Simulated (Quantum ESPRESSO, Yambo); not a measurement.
# Quasiparticle gap of AgBr (Fm-3m) in Yambo, part 2 of 2

Wanted: ground state, empty states, screening and self-energy for AgBr (Fm-3m).

Quantum ESPRESSO 7.5 and Yambo 5.3.0; PBE and many-body steps on it, plane waves. Known limits of the many-body steps: not at the basis limit; d shell near the gap, gap tends to lie low; no spin-orbit coupling; coarse k mesh.

So far. Step 3 (Bands along the symmetry lines): The gap is 0.672 eV, as in the run before at this level. Step 4 (Empty states on the mesh, 4×4×4 mesh, 125 bands): On this mesh the gap is 0.672 eV.

The database entry behind the starting cell differs from later determinations by our own check (about 0.6 % short of the room-temperature cell), so it need not match the best structure at ambient conditions.

## (5) Conversion and set-up

This step: Yambo 5.3.0; conversion and set-up on PBE, plane waves, norm-conserving pseudopotentials.

The states are converted to the many-body program's format and the q mesh is built.

Launch:

```sh
$ (cd o/x.save; p2y > p2y.log; mv SAVE ../..); yambo > setup.log
```

What it wrote:

```text
 Yambo, version 5.3.0

 [02] CORE Variables Setup
 =========================

  [02.01] Unit cells
  ==================

  Cell kind             :  FCC
  Atoms in the cell     :  Ag  Br
  number of Ag atoms    :  1
  number of Br atoms    :  1

  List of atomic masses
  Mass of Ag    :  107.8700
  Mass of Br    :  79.90400

  List of atomic coordinates    : [cc]
  Ag1       :  0.000000  0.000000  0.000000  order 1
  Br1       :  5.423797  5.423797  5.423797  order 2

  Alat factors          :  5.423797  5.423797  5.423797 [a.u.]
  Direct lattice volume :  319.1100 [a.u.]
  Direct lattice vectors:  A[ 1 ]  A[ 2 ]  A[ 3 ]
   A[ 1 ]: -0.000000  1.000000  1.000000  [iru]
  -0.000000  5.423797  5.423797  [cc]
   A[ 2 ]:  1.000000  0.000000  1.000000  [iru]
   5.423797  0.000000  5.423797  [cc]
   A[ 3 ]:  1.000000  1.000000  0.000000  [iru]
   5.423797  5.423797  0.000000  [cc]

  Recip. lattice volume :  0.777319 [a.u.]
  Recip. lattice vectors:  B[ 1 ]  B[ 2 ]  B[ 3 ]
   B[ 1 ]: -0.500000  0.500000  0.500000  [iku]
  -0.579224  0.579224  0.579224  [cc]
   B[ 2 ]:  0.500000 -0.500000  0.500000  [iku]
   0.579224 -0.579224  0.579224  [cc]
   B[ 3 ]:  0.500000  0.500000 -0.500000  [iku]
   0.579224  0.579224 -0.579224  [cc]

  [02.02] Symmetries
  ==================

  Inversion symmetry    : yes
  Spatial inversion     : yes
  Inversion index       :  25
  K-space Time-reversal : no
  Magnetic symmetries   : no
  Group table correct   : yes
  Symmetries units      :  [cc]

   [S  1]:   1.0000     -0.32899E-17 -0.32899E-17 -0.32899E-17   1.0000      0.32899E-17  0.32899E-17  0.32899E-17   1.0000
   [S  2]:  -1.0000      0.32899E-17 -0.32899E-17  0.32899E-17  -1.0000      0.32899E-17 -0.32899E-17 -0.32899E-17   1.0000
   [S  3]:  -1.0000     -0.32899E-17  0.32899E-17  0.32899E-17   1.0000     -0.32899E-17 -0.32899E-17  0.32899E-17  -1.0000
[...]
[... 36 further rows ...]
   [S 47]: -0.32899E-17   1.0000      0.32899E-17  0.32899E-17 -0.32899E-17  -1.0000       1.0000      0.32899E-17 -0.32899E-17
   [S 48]: -0.32899E-17  -1.0000     -0.32899E-17  0.32899E-17  0.32899E-17   1.0000       1.0000     -0.32899E-17  0.32899E-17

  [02.03] Reciprocal space
  ========================

  nG shells         :  304
  nG charge         :  28571
  nG WFs            :   4433
  nC WFs            :   3591
  G-vecs. in first 30 shells:  [ Number ]
     1    9   15   27   51   59   65   89  113
    137   169   181   229   259   283   307   331   339
    387   411   459   531   537   561   609   645   701
    725   749   821
  ...
  Shell energy in first 30 shells:  [ mHa ]
    0.00000      503.250      671.000      1342.00      1845.25      2013.00      2684.00      3187.25      3355.00
    4026.00      4529.25      5368.00      5871.25      6039.00      6710.00      7213.25      7381.01      8052.01
[...]
BZ  K-points                                      :   64

  K/Q-points units:
  rlu = crystal or reduced units; cc = cartesian coordinates; iku = interal k-units

  K [1]          [rlu]:  0.000000  0.000000  0.000000
         WF components:   3527
  K [2]          [rlu]: -0.51475E-17 -0.51475E-17  0.25000
         WF components:   3590
  K [3]          [rlu]:  0.10295E-16  0.10295E-16 -0.50000
         WF components:   3582
  K [4]          [rlu]: -0.11010E-17  0.25000      0.25000
         WF components:   3591
  K [5]          [rlu]:  0.19239E-16  0.25000     -0.50000
         WF components:   3570
  [... 2 further k-points ...]
  K [8]          [rlu]:  0.250000 -0.500000 -0.250000
         WF components:   3552

  [02.05] Energies & Occupations
  ==============================

  [X] === General ===
  [X] Electronic Temperature                        :  0.000000  0.000000 [eV K]
  [X] Bosonic    Temperature                        :  0.000000  0.000000 [eV K]
  [X] Finite Temperature mode                       : no
  [X] El. density                                   :  0.76131E+24 [cm-3]
  [X] Fermi Level                                   :  9.717580 [eV]

  [X] === Gaps and Widths ===
  [X] Conduction Band Min                           :  0.672400 [eV]
  [X] Valence Band Max                              :  0.000000 [eV]
  [X] Filled Bands                                  :  18
  [X] Empty Bands                                   :   19  125
  [X] Direct Gap                                    :  2.604421 [eV]
  [X] Direct Gap localized at k                     :  1
  [X] Indirect Gap                                  :  0.672400 [eV]
  [X] Indirect Gap between kpts                     :  3  1
  [X] Last valence band width                       :  2.284116 [eV]
  [X] 1st conduction band width                     :  4.310293 [eV]

  E @ K [1]:  [eV]
  -90.14462 -60.67651 -60.67651 -60.67605 -60.67605 -60.67605 -53.66629 -53.66629
  -53.66629 -15.08413  -2.79598  -2.79598  -2.79598  -2.79495  -2.79495  -1.93202
   -1.93202  -1.93202   0.67240   9.92860   9.92860   9.92860  11.18041  11.80938
[...]
occ @ K [1]
[...]
E @ K [2]:  [eV]
[...]
occ @ K [2]
[...]
E @ K [3]:  [eV]
[...]
occ @ K [3]
[...]
E @ K [4]:  [eV]
[...]
occ @ K [4]
[...]
E @ K [5]:  [eV]
[...]
occ @ K [5]
[...]
[... 2 further k-points ...]
  E @ K [8]:  [eV]
[...]
occ @ K [8]
[...]
0.000000  0.000000  0.000000  0.000000  0.000000  0.000000  0.000000  0.000000
   0.000000  0.000000  0.000000  0.000000  0.000000  0.000000  0.000000  0.000000

 [03] Transferred momenta grid and indexing
 ==========================================

 IBZ Q-points                                      :   8
 BZ  Q-points                                      :   64

 K/Q-points units:
 rlu = crystal or reduced units; cc = cartesian coordinates; iku = interal k-units

 Q [1]          [rlu]:  0.000000  0.000000  0.000000
 Q [2]          [rlu]:  0.11377E-17  0.11377E-17  0.25000
 Q [3]          [rlu]: -0.22755E-17 -0.22755E-17 -0.50000
[...]
Q [7]          [rlu]:  0.22019E-17 -0.50000     -0.50000
 Q [8]          [rlu]:  0.250000 -0.500000 -0.250000

  [03.01] X indexes
  =================

   [03.01.01] Sigma indexes
   ========================

 [06] Game Over & Game summary
```

## (6) Screening and self-energy, 4×4×4 mesh, 125 bands, screening to 197.3 eV

G0W0 replaces the xc potential by the self-energy, built once from these orbitals. Only a window of levels is corrected, while the sums run over the empty bands that the input names.

This step: G0W0 on PBE, plane waves, norm-conserving pseudopotentials.

The input, gw1.in:

```
HF_and_locXC
gw0
dyson
ppa
em1d
rim_cut
RandQpts= 1000000
RandGvec= 1 RL
EXXRLvcs= 76 Ry
VXCRLvcs= 304 Ry
Chimod= "HARTREE"
% BndsRnXp
 1 | 125 |
%
NGsBlkXp= 14.5 Ry
% LongDrXp
 1 | 1 | 1 |
%
% GbndRnge
 1 | 125 |
%
DysSolver= "n"
ExtendOut
PPAPntXp= 27.21138 eV
% QPkrange
 1 | 8 | 11 | 22 |
%
```

Launch:

```sh
$ OMP_NUM_THREADS=1 mpirun -n 4 yambo -F gw1.in -J gw1 -C gw1 > gw1.log
```

What it wrote:

```text
 Yambo, version 5.3.0

 [02] CORE Variables Setup
 =========================

  [... cell, symmetries and grids as in the set-up ...]

  [02.05] Energies & Occupations
  ==============================

  [X] === General ===
  [X] Electronic Temperature                        :  0.000000  0.000000 [eV K]
  [X] Bosonic    Temperature                        :  0.000000  0.000000 [eV K]
  [X] Finite Temperature mode                       : no
  [X] El. density                                   :  0.76131E+24 [cm-3]
  [X] Fermi Level                                   :  9.717580 [eV]

  [X] === Gaps and Widths ===
  [X] Conduction Band Min                           :  0.672400 [eV]
  [X] Valence Band Max                              :  0.000000 [eV]
  [X] Filled Bands                                  :  18
  [X] Empty Bands                                   :   19  125
  [X] Direct Gap                                    :  2.604421 [eV]
  [X] Direct Gap localized at k                     :  1
  [X] Indirect Gap                                  :  0.672400 [eV]
  [X] Indirect Gap between kpts                     :  3  1
  [X] Last valence band width                       :  2.284116 [eV]
  [X] 1st conduction band width                     :  4.310293 [eV]

 [03] Transferred momenta grid and indexing
 ==========================================

 IBZ Q-points                                      :   8
 BZ  Q-points                                      :   64

 K/Q-points units:
 rlu = crystal or reduced units; cc = cartesian coordinates; iku = interal k-units

 Q [1]          [rlu]:  0.000000  0.000000  0.000000
 Q [2]          [rlu]:  0.11377E-17  0.11377E-17  0.25000
 Q [3]          [rlu]: -0.22755E-17 -0.22755E-17 -0.50000
 Q [4]          [rlu]: -0.11010E-17  0.25000      0.25000
 Q [5]          [rlu]:  0.15016E-16  0.25000      0.50000
 Q [6]          [rlu]: -0.22755E-17  0.25000     -0.25000
 Q [7]          [rlu]:  0.22019E-17 -0.50000     -0.50000
 Q [8]          [rlu]:  0.250000 -0.500000 -0.250000

 [04] Coloumb potential Random Integration (RIM)
 ===============================================

  [04.01] RIM initialization
  ==========================

  * Diagonal components only detected *

  8 x (sBL volume)        :  0.097165 [a.u.]
  sBZ random points       :  1000000
  Points outside the sBZ  :   7968281
  RL volume               :  0.777319 [a.u.]
  Integrated volume       :  0.780413 [a.u.]

  [04.02] RIM integrals
  =====================

  Gamma point sphere radius             :  0.083391 [a.u.]
  Points outside the sphere             :   800476
  [Int_sBZ(q=0) 1/q^2]*(Vol_sBZ)^(-1/3) =:  7.776341
                                 should be <:  7.795600

  Summary of Coulomb integrals for non-metallic bands |Q|[au] RIM/Bare

  Q [1] 0.100000E-4 0.997530 * Q [2] 0.250811 1.068455
  Q [4] 0.289612 1.066792 * Q [6] 0.409573 1.029758
  Q [5] 0.480267 1.022667 * Q [3] 0.501623 1.020719
  Q [7] 0.579224 1.017590 * Q [8] 0.647592 1.014588

 [05] Dipoles
 ============

  [05.01] Setup: observables and procedures
  =========================================

 [06] Dynamic Dielectric Matrix (PPA)
 ====================================

 [WR./gw1//ndb.pp]---------------------------------------------------------------
  Brillouin Zone Q/K grids (IBZ/BZ)                :    8   64    8   64
  RL vectors                                       :   4477 [WF]
  Coulomb cutoff potential                         : none
  Electronic Temperature                           :  0.000000 [K]
  Bosonic    Temperature                           :  0.000000 [K]
  PPA    diel. fun.  energies                      : Perdew, Burke & Ernzerhof(X)+Perdew, Burke & Ernzerhof(C)
  wavefunctions                                    : Perdew, Burke & Ernzerhof(X)+Perdew, Burke & Ernzerhof(C)
  Global Gauge                                     : length
  X matrix size                                    :  307
  X band range                                     :    1  125
  X e/h energy range                               : -1.000000 -1.000000 [eV]
  X Time ordering                                  : R
  X Hxc Kernel                                     : HARTREE
  X Drude frequency                                :  0.000000  0.000000
  X poles                                          :  100.0000 [o/o]
  RL vectors in the sum                            :   4477
  [r,Vnl] included                                 : yes
  Field direction                                  :  0.577350E-5  0.577350E-5  0.577350E-5
  BZ energy Double Grid                            : no
  BZ energy DbGd points                            : 0
  BZ Q point size factor                           : -1.000000
  X Optical Averaged directions                    : none

 [07] Local Exchange-Correlation + Non-Local Fock
 ================================================

 [VXC] Plane waves :  28571
 [EXS] Plane waves :   3647

 QP @ state[ 1 ] K range:   1   8
 QP @ state[ 1 ] b range:  11  22

 [xc] Functional : Perdew, Burke & Ernzerhof(X)+Perdew, Burke & Ernzerhof(C)
 [xc] LIBXC used to calculate xc functional
  PP Number of Atomic Species                      :  2
  NLCC RL compoments                               :  28571
  PP Number of Atomic Species                      :  2
  NLCC RL compoments                               :  28571

 [xc] E_xc :  -26.50683 [Ha]
      E_xc :  -53.01365 [Ry]

  Local XC kind (lXC) : Perdew, Burke & Ernzerhof(X)+Perdew, Burke & Ernzerhof(C)
  Non-Local XC kind (nlXC) : Hartree-Fock

  Corrections @ K [1] :  [eV]
 <11|nlXC|11> = -29.88176  0.16528E-16 <11|lXC|11> = -23.18781  0.37763E-15
 <12|nlXC|12> = -29.88166 -0.47789E-17 <12|lXC|12> = -23.18781  0.94408E-15
 <13|nlXC|13> = -29.88162 -0.13444E-16 <13|lXC|13> = -23.18781  0.000000
 <14|nlXC|14> = -30.37154 -0.12350E-16 <14|lXC|14> = -23.53652  0.94408E-16
 <15|nlXC|15> = -30.37144  0.10898E-16 <15|lXC|15> = -23.53652  0.94408E-16
 <16|nlXC|16> = -19.87258  0.16803E-17 <16|lXC|16> = -14.93821 -0.18882E-15
 <17|nlXC|17> = -19.87239 -0.11348E-16 <17|lXC|17> = -14.93821  0.000000
 <18|nlXC|18> = -19.87262  0.15271E-19 <18|lXC|18> = -14.93821  0.000000
 <19|nlXC|19> = -7.964386 -0.58760E-18 <19|lXC|19> = -11.69944  0.000000
 <20|nlXC|20> = -6.578892  0.62273E-18 <20|lXC|20> = -11.72707 -0.36878E-17
[...]
Corrections @ K [2] :  [eV]
[...]
Corrections @ K [3] :  [eV]
[...]
Corrections @ K [4] :  [eV]
[...]
Corrections @ K [5] :  [eV]
[...]
[... 2 further k-points ...]
  Corrections @ K [8] :  [eV]
[...]
<18|nlXC|18> = -25.35636 -0.14720E-16 <18|lXC|18> = -20.29885  0.94408E-16
 <19|nlXC|19> = -9.933828 -0.69151E-18 <19|lXC|19> = -13.91703  0.22865E-16
 <20|nlXC|20> = -5.574176 -0.11191E-17 <20|lXC|20> = -10.65783 -0.64906E-16
 <21|nlXC|21> = -6.909495  0.89260E-18 <21|lXC|21> = -11.20191 -0.59005E-17
 <22|nlXC|22> = -6.909676 -0.39145E-18 <22|lXC|22> = -11.20191 -0.23602E-16

  [07.01] Hartree-Fock occupations report
  =======================================

  [Hartree-Fock] === General ===
  [Hartree-Fock] Electronic Temperature             :  0.000000  0.000000 [eV K]
  [Hartree-Fock] Bosonic    Temperature             :  0.000000  0.000000 [eV K]
  [Hartree-Fock] Finite Temperature mode            : no
  [Hartree-Fock] El. density                        :  0.76131E+24 [cm-3]
  [Hartree-Fock] Fermi Level                        :  9.717580 [eV]

  [Hartree-Fock] === Gaps and Widths ===
  [Hartree-Fock] Conduction Band Min                :  4.407455 [eV]
  [Hartree-Fock] Valence Band Max                   : -5.181535 [eV]
  [Hartree-Fock] Filled Bands                       :  18
  [Hartree-Fock] Empty Bands                        :   19  125
  [Hartree-Fock] Direct Gap                         :  11.27388 [eV]
  [Hartree-Fock] Direct Gap localized at k          :  1
  [Hartree-Fock] Indirect Gap                       :  9.588990 [eV]
  [Hartree-Fock] Indirect Gap between kpts          :  3  1
  [Hartree-Fock] Last valence band width            :  3.913272 [eV]
  [Hartree-Fock] 1st conduction band width          :  4.579437 [eV]

 [08] Dyson equation: Newton solver
 ==================================

  [08.01] G0W0 (W PPA)
  ====================

  [  GW  ] Bands range     :    1  125
  [GW/PPA] G damping       :  0.100000 [eV]

  QP @ state[ 1 ] K range:   1   8
  QP @ state[ 1 ] b range:  11  22

   Sc/G bands                                       :    1  125
   Sc/G damping                                     :  0.100000 ev
   Sc bands terminator                              : no
   Sx RL components                                 :   3647

   QP @ state[ 1 ] K range                          :   1   8
   QP @ state[ 1 ] b range                          :  11  22
   GF energies kind                                 : Perdew, Burke & Ernzerhof(X)+Perdew, Burke & Ernzerhof(C)
   GF WF`s kind                                     : Perdew, Burke & Ernzerhof(X)+Perdew, Burke & Ernzerhof(C)
   Xs energies kind                                 : Perdew, Burke & Ernzerhof(X)+Perdew, Burke & Ernzerhof(C)
   Xs WF`s kind                                     : Perdew, Burke & Ernzerhof(X)+Perdew, Burke & Ernzerhof(C)

 [11] Game Over & Game summary
```

This step gave:

- G0W0 gap on the mesh: 2.026 eV
- starting gap on the mesh: 0.6724 eV
- k of the valence top: 0, 0, -0.5
- k of the conduction bottom: 0, 0, 0
- least direct G0W0 gap on the computed points: 4.493 eV
- Z at the valence top: 0.8027
- Z at the conduction bottom: 0.8284

The gap on the mesh goes from 0.67 eV to 2.03 eV, a correction of +1.35 eV.

Limits: finite bands, cutoff and mesh; d shell near the gap, gap tends to lie low; no spin-orbit coupling; coarse k mesh. v1 is the top filled band, c1 the lowest empty one. The levels before and after the correction (eV, zero at the valence-band top of each column):

```tsv
	conduction bottom	valence top
Kohn-Sham	0.67	0.00
G0W0	2.03	0.00
```

```tsv
	level	energy (eV)
Kohn-Sham	Γ v3-v1	-1.932
Kohn-Sham	Γ c1	0.672
Kohn-Sham	Γ c2-c3	9.929
Kohn-Sham	(0 0 -0.5) v3	-2.148
Kohn-Sham	(0 0 -0.5) v2-v1	0.000
Kohn-Sham	(0 0 -0.5) c1	3.740
Kohn-Sham	(0 0 -0.5) c2	6.595
Kohn-Sham	(0 0 -0.5) c3	6.775
G0W0	Γ v3-v1	-2.468
G0W0	Γ c1	2.026
G0W0	Γ c2-c3	11.860
G0W0	(0 0 -0.5) v3	-1.867
G0W0	(0 0 -0.5) v2-v1	0.000
G0W0	(0 0 -0.5) c1	5.082
G0W0	(0 0 -0.5) c2	8.068
G0W0	(0 0 -0.5) c3	8.509
```

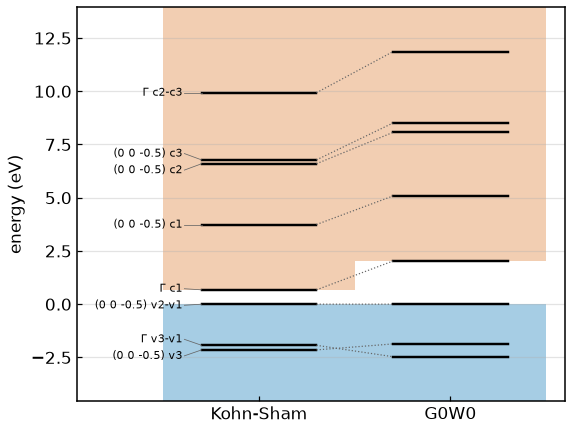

Levels before and after the correction. Shaded: valence and conduction bands.

## (7) Where the time went

Times are wall times on the hardware named with each run, good to a factor of about two.

```tsv
step	time	memory (GiB)
ground state	5.8 s	0.27
bands along the symmetry lines	4.5 s	0.23
empty states on the mesh	6.8 s	0.35
```

## (8) Results

```yaml
pbe_gap: 0.67 eV, indirect
g0w0_gap_on_the_mesh: 2.03 eV
gw_settings: 4×4×4 mesh, 125 bands, screening to 197.3 eV, Godby-Needs plasmon pole
known_limits: not at the basis limit; d shell near the gap, gap tends to lie low; no spin-orbit coupling; coarse k mesh
```

In words: G0W0 moves the gap on the mesh from 0.67 eV to 2.03 eV (+1.35 eV), with Z of 0.80 and 0.83 at the edges. The dearest step here is «screening and self-energy». Bands and cutoff are finite, so the gap is not at the basis limit. The miss can reach some tenths of an eV and take either sign; the mesh is an error of its own. The 4×4×4 mesh is coarse for this cell, which bears on the long-range parts of exchange and screening. A d shell, filled or nearly so, lies near the gap. One-shot GW converges very slowly in bands there, not always from below, and on a semilocal start the gap tends to come out low; starts rich in exact exchange can overshoot instead. The many-body steps are scalar-relativistic: spin-orbit coupling is not in them.

[Paths, hosts, dates, memory and timing lines, banners, echoed tables and standing remarks are left out of the program output.]

[Logs are printed without paths, hosts, clocks, repeated set-up lines and the standing remarks that a program may print on its own settings, such as how far it seeks lower states.]

[Runs of the session that timed out or met a known fault of the program may be left out.]

[Hosts, paths, dates, database ids (printed as entryN), source tags and the programs' standing remarks are cut or masked in the printed files.]
